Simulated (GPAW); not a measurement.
# CaF2 (Fm-3m): how ε∞ follows the gap

The empty bands of CaF2 (Fm-3m) are shifted up rigidly by Δ, and ε∞ is computed for each shift.

Symmetry: Fm-3m, No. 225, cubic system. Conventional cell: a = 5.462 Å, b = 5.462 Å, c = 5.462 Å, α = 90.00°, β = 90.00°, γ = 90.00°. Around Ca on site a lie 8 F at 2.37 Å. F on site c is surrounded by 4 Ca at 2.37 Å.

Method: GPAW 26.7.0, LDA, RPA, k-mesh 10×10×10, local fields up to 50 eV, Lorentzian half width 0.15 eV.

Launch of the response step: `OMP_NUM_THREADS=1 python df.py`. The series took 92 s in all, its band step included, on 1 thread of Arm Neoverse V1, on a shared host.

```tsv
Δ (eV)	ε∞
0.00	?
0.40	2.225
0.80	2.192
1.20	2.161
1.60	2.132
2.00	2.105
```

With one effective transition at E₀ and fixed dipole strength, ε∞ − 1 = A/(E₀ + Δ), so 1/(ε∞ − 1) is linear in Δ.

Working, on the rows shown:

| x = Δ (eV) | y = 1/(ε∞ − 1) |
| --- | --- |
| 0.4 | 0.816327 |
| 0.8 | 0.838926 |
| 1.2 | 0.861326 |
| 1.6 | 0.883392 |
| 2 | 0.904977 |

Means: x̄ = 1.2, ȳ = 0.86099. Σ(x − x̄)(y − ȳ) = 0.08871, Σ(x − x̄)² = 1.6. Slope = 0.08871 / 1.6 = 0.05544; intercept = ȳ − slope · x̄ = 0.79446. Turned back into ε∞, the line misses the rows shown by at most 0.00046.

Problem. What does the fit predict for the withheld row, and how well does it do?

Solution. At x = 0 the line gives y = 0.79446, that is 2.259. The run gave 2.260, so the extrapolation is off by 0.0013, 0.8 % of the range in the table.

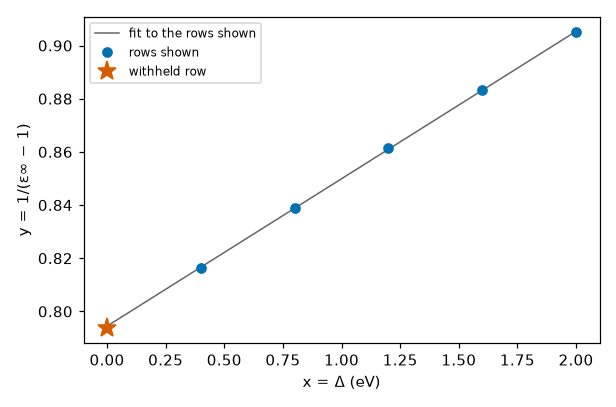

Refitted with all rows, the slope is 0.05573 and the intercept 0.79404. These give E₀ = intercept/slope = 14.2 eV, far above the least direct gap of 7.15 eV: most of the screening comes from transitions well over the edge. Over the first step ε∞ falls by 4 % per eV. Excitons are left out; LDA gaps are as a rule too small. The values come from a sum over the points of one k-mesh and carry its error, which grows as the direct gap shrinks. This version of GPAW has incomplete matrix elements in the optical limit, which can lower ε − 1 by up to a tenth where first-row anions or d states rule.

[Logs are printed without paths, hosts, clocks, repeated set-up lines and the standing remarks that a program may print on its own settings, such as how far it seeks lower states.]
